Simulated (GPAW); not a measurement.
# Electron bands of WSe₂

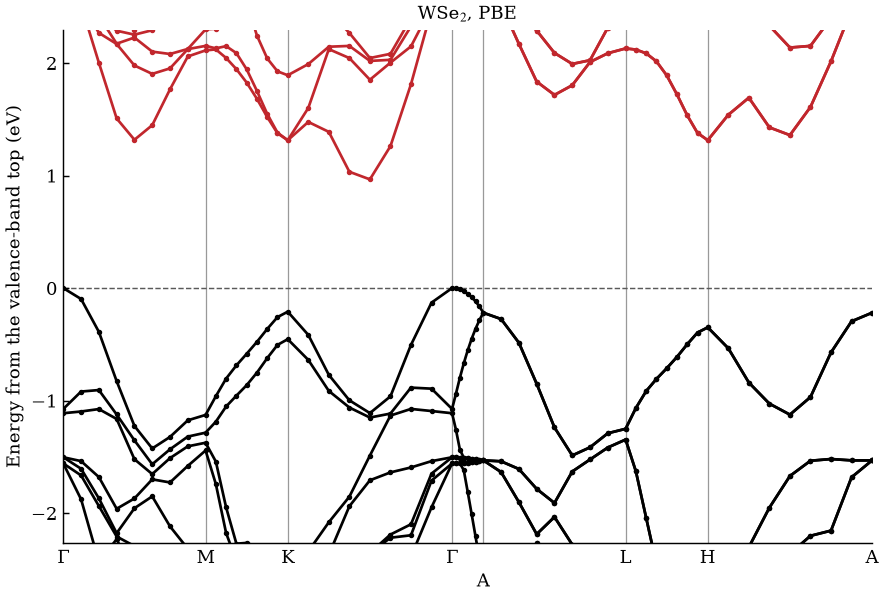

WSe₂, hexagonal, space group P6₃/mmc (No. 194), a = 3.290 Å and c = 12.970 Å. These bands were taken from a PBE calculation by GPAW (a plane-wave cutoff of 450 eV). Dots are the computed points. Zero is the top of the valence band.

Along this path the valence-band top lies at Γ and the conduction-band bottom between K and Γ (about 50 % of the way from K). That makes an indirect gap of 0.97 eV. Vertical transitions start at 1.52 eV, at K. PBE as a rule gives too small a gap, so the measured one is probably larger. The run leaves out spin–orbit coupling, which for W splits and shifts bands noticeably.

| point | highest filled (eV) | lowest empty (eV) | difference (eV) |
| --- | --- | --- | --- |
| Γ | 0.00 | 2.63 | 2.63 |
| M | −1.13 | 2.11 | 3.24 |
| K | −0.21 | 1.31 | 1.52 |
| A | −0.22 | 2.64 | 2.85 |
| L | −1.25 | 2.13 | 3.38 |
| H | −0.35 | 1.31 | 1.66 |

Some of these levels lie outside the frame of the plot.

Measured cost of this study's runs, whether or not they are used above (GPAW, PBE, WSe2, 6 atoms, cutoff 450 eV), all on 4 MPI ranks of Arm Neoverse V1, shared host:

| run | k-mesh | wall time |
| --- | --- | --- |
| SCF | 9×9×2 | 18 s |
| bands | – | 33 s |

Each time is that of one step. Some steps read the files of earlier runs, which need not all be listed here.
